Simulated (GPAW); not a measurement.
# AlP (F-43m): how ε∞ follows the gap

The empty bands of AlP (F-43m) are shifted up rigidly by Δ, and ε∞ is computed for each shift.

Symmetry: F-43m, No. 216, cubic system. Conventional cell: a = 5.451 Å, b = 5.451 Å, c = 5.451 Å, α = 90.00°, β = 90.00°, γ = 90.00°. P on site c has 4 Al at 2.36 Å as nearest neighbours. Al on site a is surrounded by 4 P at 2.36 Å.

Method: GPAW 26.7.0, LDA, RPA, k-mesh 11×11×11, local fields up to 50 eV, Lorentzian half width 0.15 eV.

Launch of the response step: `OMP_NUM_THREADS=1 python df.py`. The series took 67 s in all, its band step included, on 1 thread of Arm Neoverse V2 (shared host).

```tsv
Δ (eV)	ε∞
0.00	8.008
0.40	7.503
0.80	7.072
1.20	6.696
1.60	6.367
2.00	?
```

With one effective transition at E₀ and fixed dipole strength, ε∞ − 1 = A/(E₀ + Δ), so 1/(ε∞ − 1) is linear in Δ.

Working, on the rows shown:

| x = Δ (eV) | y = 1/(ε∞ − 1) |
| --- | --- |
| 0 | 0.142694 |
| 0.4 | 0.153775 |
| 0.8 | 0.16469 |
| 1.2 | 0.175562 |
| 1.6 | 0.186324 |

Means: x̄ = 0.8, ȳ = 0.16461. Σ(x − x̄)(y − ȳ) = 0.04362, Σ(x − x̄)² = 1.6. Slope = 0.04362 / 1.6 = 0.02726; intercept = ȳ − slope · x̄ = 0.1428. Turned back into ε∞, the line misses the rows shown by at most 0.0052.

Task: Fill in the last column of the withheld row.

Result: At x = 2 the line gives y = 0.19732, that is 6.068. The run gave 6.074, so the extrapolation is off by 0.0062, 0.3 % of the range in the table.

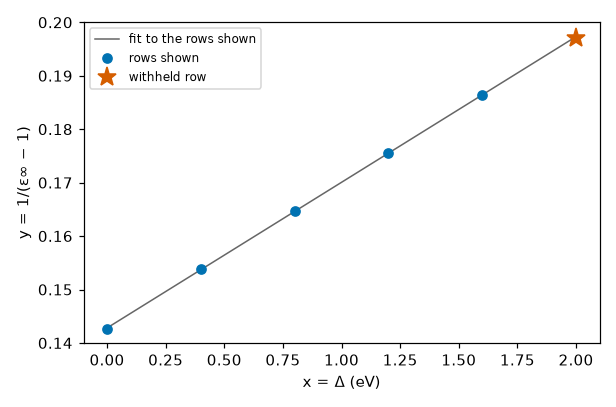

Refitted with all rows, the slope is 0.02718 and the intercept 0.14285. These give E₀ = intercept/slope = 5.3 eV, far above the least direct gap of 3.16 eV: most of the screening comes from transitions well over the edge. Over the first step ε∞ falls by 16 % per eV. The cell comes from an older database entry, whose edges can be off by a per cent or so. Excitons are left out; LDA gaps are as a rule too small. The values come from a sum over the points of one k-mesh and carry its error, which grows as the direct gap shrinks.

[Logs are printed without paths, hosts, clocks, repeated set-up lines and the standing remarks that a program may print on its own settings, such as how far it seeks lower states.]
